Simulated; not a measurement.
## GaH2ClO2: geometry relaxation

System: GaH2ClO2.
Method: RKS PBE0-D4/def2-TZVP.

Figures and captions count atoms from 1; the log counts them from 0 in places.

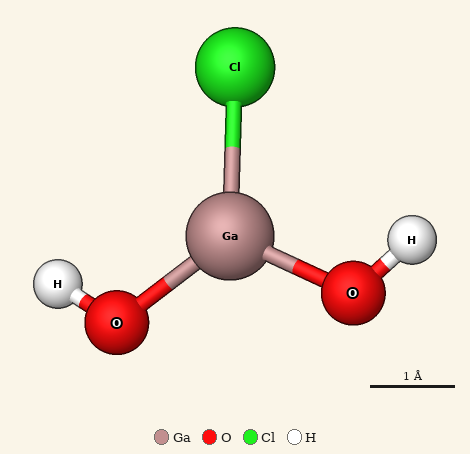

Figure 1. The starting structure (ball-and-stick view, seen at a tilt). Sticks mark near contacts. Bond lengths as drawn: Cl–Ga 2.19 Å, Ga–O 1.77 Å and H–O 0.96 Å.

### Input file
```yaml
crystal:
  periodic: [false, false, false]
  atoms:
    - {symbol: Ga, position_ang: [-0.327065, -0.347800, 0.084135]}
    - {symbol: O, position_ang: [-1.544537, -0.296902, -1.193424]}
    - {symbol: O, position_ang: [-0.804563, -0.272590, 1.782172]}
    - {symbol: Cl, position_ang: [1.684114, -1.071308, -0.410100]}
    - {symbol: H, position_ang: [-1.182360, -0.451012, -2.068398]}
    - {symbol: H, position_ang: [-0.074120, -0.414452, 2.387839]}
basis:
  gaussian: {orbitals: def2-TZVP}
hamiltonian: {xc: pbe0, dispersion: d4}
relax: {f_tol: 0.005, max_steps: 200}
```

Hardware: 8 threads of Intel Xeon, 31 GiB of memory available, shared host.

Launch command:
```bash
dft run in.yaml --threads 8 --pin off --events-out ev --progress --plain --max-ram 19148MiB
```

### Log
```
Functional definition: PBE0
  name "PBE0"
  cite "Adamo & Barone, J. Chem. Phys. 110, 6158 (1999) doi:10.1063/1.478522"
  cite "Perdew, Burke & Ernzerhof, Phys. Rev. Lett. 77, 3865 (1996) doi:10.1103/PhysRevLett.77.3865"
  parent pbe
  parameter a = 0.25
  parameter kappa = 0.804
  parameter beta = 0.06672455060314922
  exchange = (1 - a)*pbe_x(kappa = kappa, mu = beta*pi^2/3) + a*exact_x
  correlation = pbe_c(beta = beta)
1071 factors; their error is unknown
mean field evaluation 1: about -69006.7369 eV, gradient 8.1e1 eV
mean field evaluation 2: about -68970.7264 eV, gradient 1.6e2 eV
mean field evaluation 4: about -69017.0273 eV, gradient 7.1e0 eV
mean field evaluation 8: about -69017.3515 eV, gradient 2.8e-1 eV
mean field evaluation 16: about -69017.3516 eV, gradient 1.8e-5 eV
mean field -69017.35157738 eV, -2536.3408888275 hartree, gradient 1.8e-5 eV, S^2 0.000000; 0 other end points of the search recorded, 0 dependent functions left out
the calculation of the forces begins
reference -69017.35160410 eV, -2536.3408898095 hartree; 33, 33 occupied and 126, 126 virtual orbitals, 1071 factors
relax step   1: F+E_penalty+E_count = -69017.45487970 eV  Δ(F+E_penalty+E_count) = +0.000e0 eV  max|allowed force component| = 8.632e-1 eV/Å  Δτ_max = 0.0000 Å  (27 SCF iters, accepted)
these checks for a lower state are left out or cut short: starts, cluster_reference, orbital_swaps, neighbouring_geometries, increment
1071 factors; their error is unknown
mean field -69017.37794784 eV, -2536.3418579240 hartree, gradient 1.4e-5 eV, S^2 0.000000; 0 other end points of the search recorded, 0 dependent functions left out
the calculation of the forces begins
reference -69017.37797454 eV, -2536.3418589053 hartree; 33, 33 occupied and 126, 126 virtual orbitals, 1071 factors
relax step   2: F+E_penalty+E_count = -69017.48073057 eV  Δ(F+E_penalty+E_count) = -2.585e-2 eV  max|allowed force component| = 5.068e-1 eV/Å  Δτ_max = 0.1922 Å  (35 SCF iters, accepted)
these checks for a lower state are left out or cut short: starts, cluster_reference, orbital_swaps, neighbouring_geometries, increment
1071 factors; their error is unknown
mean field -69017.41621229 eV, -2536.3432641169 hartree, gradient 2.3e-5 eV, S^2 0.000000; 0 other end points of the search recorded, 0 dependent functions left out
the calculation of the forces begins
reference -69017.41623869 eV, -2536.3432650868 hartree; 33, 33 occupied and 126, 126 virtual orbitals, 1071 factors
relax step   3: F+E_penalty+E_count = -69017.51932163 eV  Δ(F+E_penalty+E_count) = -3.859e-2 eV  max|allowed force component| = 4.207e-1 eV/Å  Δτ_max = 0.0658 Å  (29 SCF iters, accepted)
these checks for a lower state are left out or cut short: starts, cluster_reference, orbital_swaps, neighbouring_geometries, increment
1071 factors; their error is unknown
mean field evaluation 32: about -69017.1834 eV, gradient 1.6e0 eV
mean field -69017.41997225 eV, -2536.3434022928 hartree, gradient 1.4e-5 eV, S^2 0.000000; 0 other end points of the search recorded, 0 dependent functions left out
the calculation of the forces begins
reference -69017.41999862 eV, -2536.3434032618 hartree; 33, 33 occupied and 126, 126 virtual orbitals, 1071 factors
relax step   4: F+E_penalty+E_count = -69017.52325637 eV  Δ(F+E_penalty+E_count) = -3.935e-3 eV  max|allowed force component| = 3.412e-1 eV/Å  Δτ_max = 0.0108 Å  (31 SCF iters, accepted)
these checks for a lower state are left out or cut short: starts, cluster_reference, orbital_swaps, neighbouring_geometries, increment
1071 factors; their error is unknown
mean field -69017.42674521 eV, -2536.3436511944 hartree, gradient 1.4e-5 eV, S^2 0.000000; 0 other end points of the search recorded, 0 dependent functions left out
the calculation of the forces begins
reference -69017.42677151 eV, -2536.3436521608 hartree; 33, 33 occupied and 126, 126 virtual orbitals, 1071 factors
relax step   5: F+E_penalty+E_count = -69017.53053769 eV  Δ(F+E_penalty+E_count) = -7.281e-3 eV  max|allowed force component| = 1.348e-2 eV/Å  Δτ_max = 0.0237 Å  (31 SCF iters, accepted)
these checks for a lower state are left out or cut short: starts, cluster_reference, orbital_swaps, neighbouring_geometries, increment
1071 factors; their error is unknown
mean field -69017.42694160 eV, -2536.3436584117 hartree, gradient 1.4e-5 eV, S^2 0.000000; 0 other end points of the search recorded, 0 dependent functions left out
the calculation of the forces begins
reference -69017.42696790 eV, -2536.3436593782 hartree; 33, 33 occupied and 126, 126 virtual orbitals, 1071 factors
relax step   6: F+E_penalty+E_count = -69017.53068467 eV  Δ(F+E_penalty+E_count) = -1.470e-4 eV  max|allowed force component| = 1.192e-2 eV/Å  Δτ_max = 0.0081 Å  (32 SCF iters, accepted)
these checks for a lower state are left out or cut short: starts, cluster_reference, orbital_swaps, neighbouring_geometries, increment
1071 factors; their error is unknown
mean field -69017.42695111 eV, -2536.3436587612 hartree, gradient 1.4e-5 eV, S^2 0.000000; 0 other end points of the search recorded, 0 dependent functions left out
the calculation of the forces begins
reference -69017.42697741 eV, -2536.3436597277 hartree; 33, 33 occupied and 126, 126 virtual orbitals, 1071 factors
relax step   7: F+E_penalty+E_count = -69017.53069234 eV  Δ(F+E_penalty+E_count) = -7.668e-6 eV  max|allowed force component| = 7.347e-3 eV/Å  Δτ_max = 0.0008 Å  (33 SCF iters, accepted)
these checks for a lower state are left out or cut short: starts, cluster_reference, orbital_swaps, neighbouring_geometries, increment
1071 factors; their error is unknown
mean field evaluation 64: about -69017.4270 eV, gradient 3.3e-3 eV
mean field -69017.42695424 eV, -2536.3436588763 hartree, gradient 1.4e-5 eV, S^2 0.000000; 0 other end points of the search recorded, 0 dependent functions left out
the calculation of the forces begins
reference -69017.42698054 eV, -2536.3436598427 hartree; 33, 33 occupied and 126, 126 virtual orbitals, 1071 factors
relax step   8: F+E_penalty+E_count = -69017.53069411 eV  Δ(F+E_penalty+E_count) = -1.773e-6 eV  max|allowed force component| = 1.152e-4 eV/Å  Δτ_max = 0.0003 Å  (32 SCF iters, accepted)
```

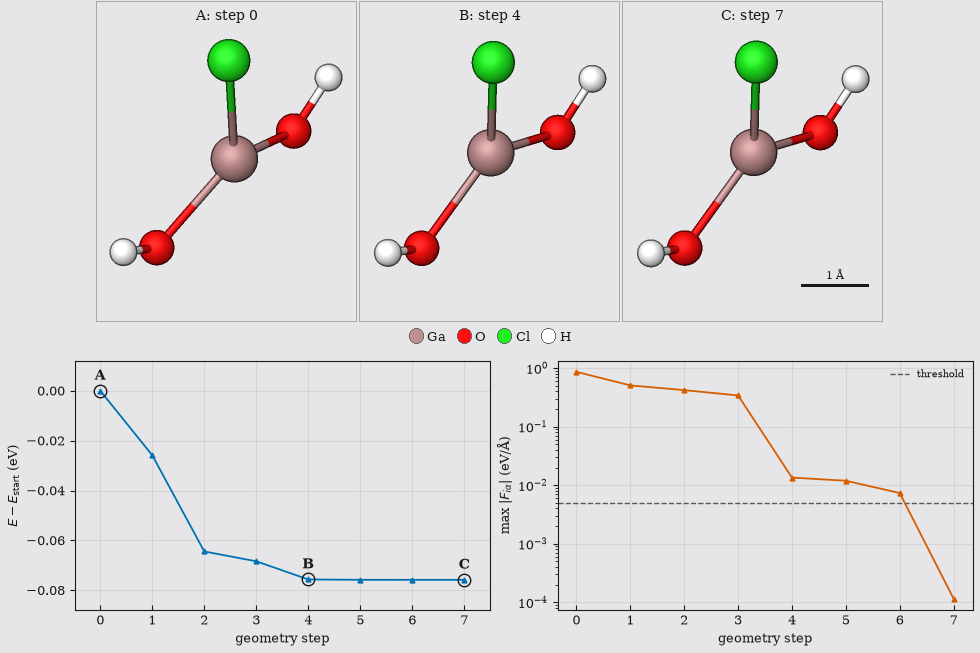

Figure 2. Frames of the relaxation (ball-and-stick view, seen at a tilt) above the curves, on which the letters mark them (the first geometry is step 0 here and step 1 in the log).

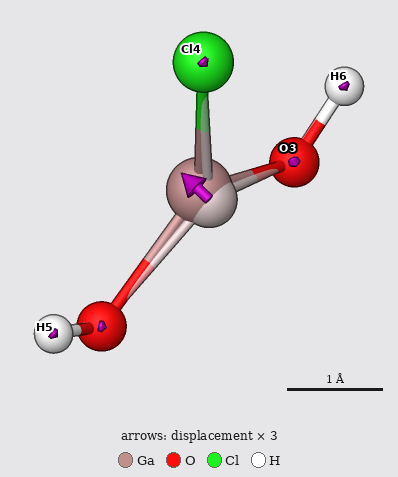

Figure 3. Start (faint) and end (solid) with the displacements as pink arrows, magnified 3 times (ball-and-stick view, seen at a tilt). The two geometries are laid on each other by the best rigid fit. The largest move after the best rigid fit is that of Ga1, 0.14 Å. Largest moves by element: Ga 0.14 Å, Cl 0.03 Å, O 0.03 Å, H 0.03 Å. Among the contacts that change: Ga1–Cl4 2.194 → 2.137 Å. Among the angles that change: O2–Ga1–Cl4 118.6° → 120.6°. After 7 geometry steps the energy has fallen by 0.076 eV. Largest force component: 0.86 eV/Å at the start, 0.00012 eV/Å at the end. (Atoms are counted from 1 in the order of the input.)

```
1071 factors; their error is unknown
mean field -69017.42695424 eV, -2536.3436588762 hartree, gradient 1.4e-5 eV, S^2 0.000000; 1 other end points of the search recorded, 0 dependent functions left out
the calculation of the forces begins
reference -69017.42698054 eV, -2536.3436598427 hartree; 33, 33 occupied and 126, 126 virtual orbitals, 1071 factors
Total energy: -69017.53072041 eV, -2536.3474722126 hartree
Atom 0 at    -0.325227    -0.489317     0.084832 Å, force     0.000015    -0.000011    -0.000004 eV/Å
Atom 1 at    -1.534664    -0.269128    -1.180623 Å, force    -0.000023    -0.000004    -0.000115 eV/Å
Atom 2 at    -0.801919    -0.244985     1.765804 Å, force     0.000037    -0.000003     0.000110 eV/Å
Atom 3 at     1.679163    -1.041525    -0.409116 Å, force     0.000021    -0.000006    -0.000004 eV/Å
Atom 4 at    -1.185653    -0.422766    -2.061827 Å, force    -0.000019     0.000013     0.000032 eV/Å
Atom 5 at    -0.080232    -0.386344     2.383153 Å, force    -0.000032     0.000012    -0.000019 eV/Å
Dipole moment:     0.226681    -0.062454    -0.055861 e Å
```

### Trajectory as extended XYZ (Å, eV, eV/Å), 8 frames, from step=1 to step=8
```
6
Properties=species:S:1:pos:R:3:forces:R:3 step=1 energy=-69017.45488
Ga   -0.3271   -0.3478    0.0841    0.5340  -0.8632  -0.1258
O    -1.5445   -0.2969   -1.1934    0.0138   0.2289   0.1102
O    -0.8046   -0.2726    1.7822   -0.0402   0.2271  -0.1074
Cl    1.6841   -1.0713   -0.4101   -0.6171   0.4085   0.1501
H    -1.1824   -0.4510   -2.0684    0.0522  -0.0007  -0.0239
H    -0.0741   -0.4145    2.3878    0.0572  -0.0006  -0.0032
6
Properties=species:S:1:pos:R:3:forces:R:3 step=2 energy=-69017.48073
Ga   -0.3414   -0.5394    0.0893   -0.0086   0.5068  -0.0019
O    -1.5338   -0.2033   -1.1981    0.4787  -0.3915   0.0599
O    -0.7932   -0.1789    1.7798    0.3969  -0.3944  -0.2710
Cl    1.7103   -1.0130   -0.4171   -0.4649  -0.0289   0.1159
H    -1.1994   -0.4780   -2.0642   -0.1381   0.1560   0.3010
H    -0.0910   -0.4415    2.3925   -0.2640   0.1520  -0.2038
6
Properties=species:S:1:pos:R:3:forces:R:3 step=3 energy=-69017.51932
Ga   -0.3354   -0.4738    0.0872    0.1803  -0.0248  -0.0446
O    -1.5402   -0.2442   -1.1937    0.2378  -0.1020   0.0229
O    -0.8008   -0.2199    1.7796    0.1999  -0.1033  -0.1301
Cl    1.6961   -1.0359   -0.4134   -0.4207   0.0999   0.1038
H    -1.1878   -0.4583   -2.0652   -0.0657   0.0662   0.1563
H    -0.0804   -0.4218    2.3877   -0.1316   0.0640  -0.1084
6
Properties=species:S:1:pos:R:3:forces:R:3 step=4 energy=-69017.52326
Ga   -0.3342   -0.4638    0.0869    0.1696  -0.1038  -0.0413
O    -1.5409   -0.2548   -1.1917    0.1853  -0.0521  -0.0181
O    -0.8023   -0.2305    1.7783    0.1725  -0.0525  -0.0700
Cl    1.6886   -1.0403   -0.4115   -0.3412   0.1052   0.0840
H    -1.1832   -0.4506   -2.0650   -0.0631   0.0525   0.1431
H    -0.0765   -0.4141    2.3852   -0.1231   0.0506  -0.0976
6
Properties=species:S:1:pos:R:3:forces:R:3 step=5 energy=-69017.53054
Ga   -0.3317   -0.4854    0.0864    0.0135  -0.0074  -0.0033
O    -1.5356   -0.2675   -1.1848   -0.0017   0.0009   0.0123
O    -0.8008   -0.2433    1.7699   -0.0073   0.0007  -0.0101
Cl    1.6729   -1.0393   -0.4076    0.0000   0.0003   0.0000
H    -1.1789   -0.4275   -2.0617   -0.0050   0.0027  -0.0102
H    -0.0743   -0.3911    2.3800    0.0004   0.0029   0.0113
6
Properties=species:S:1:pos:R:3:forces:R:3 step=6 energy=-69017.53069
Ga   -0.3248   -0.4892    0.0847   -0.0084   0.0022   0.0021
O    -1.5349   -0.2688   -1.1801    0.0070  -0.0028  -0.0119
O    -0.8024   -0.2447    1.7654    0.0118  -0.0027   0.0073
Cl    1.6792   -1.0415   -0.4091    0.0046  -0.0013  -0.0011
H    -1.1853   -0.4231   -2.0611   -0.0064   0.0024   0.0065
H    -0.0803   -0.3867    2.3824   -0.0087   0.0023  -0.0028
6
Properties=species:S:1:pos:R:3:forces:R:3 step=7 energy=-69017.53069
Ga   -0.3249   -0.4893    0.0848   -0.0043   0.0010   0.0011
O    -1.5347   -0.2691   -1.1804    0.0031  -0.0013  -0.0073
O    -0.8020   -0.2449    1.7656    0.0062  -0.0012   0.0051
Cl    1.6792   -1.0415   -0.4091    0.0034  -0.0009  -0.0008
H    -1.1857   -0.4229   -2.0618   -0.0029   0.0013   0.0062
H    -0.0803   -0.3864    2.3831   -0.0055   0.0012  -0.0042
6
Properties=species:S:1:pos:R:3:forces:R:3 step=8 energy=-69017.53069
Ga   -0.3252   -0.4893    0.0848    0.0000   0.0000   0.0000
O    -1.5347   -0.2691   -1.1806    0.0000   0.0000  -0.0001
O    -0.8019   -0.2450    1.7658    0.0000   0.0000   0.0001
Cl    1.6792   -1.0415   -0.4091    0.0000   0.0000   0.0000
H    -1.1857   -0.4228   -2.0618    0.0000   0.0000   0.0000
H    -0.0802   -0.3863    2.3832    0.0000   0.0000   0.0000
```

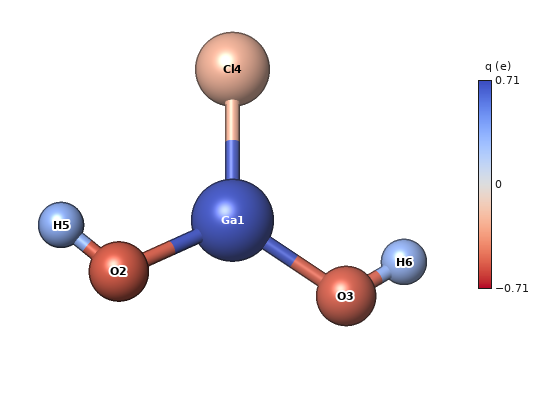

Figure 4. Mulliken charges, as the colour of each atom (ball-and-stick view, seen at a tilt; atoms are numbered from 1 in the order of the input; Mulliken charges depend strongly on the basis). By element: Ga +0.68, O −0.52, Cl −0.28 and H +0.32 e.

### Summary

| quantity | value |
| --- | --- |
| outcome | converged |
| total energy | −69017.5307 eV |
| mean-field energy | −69017.4270 eV |
| dispersion energy | −0.1037 eV |
| SCF solution under orbital rotations | stable |
| largest force (length of the vector) at the end | under 0.001 eV/Å |
| dipole moment | 1.16 D |
| wall time | 6 s (CPU time 36 s) |
| peak memory | 0.52 GiB |
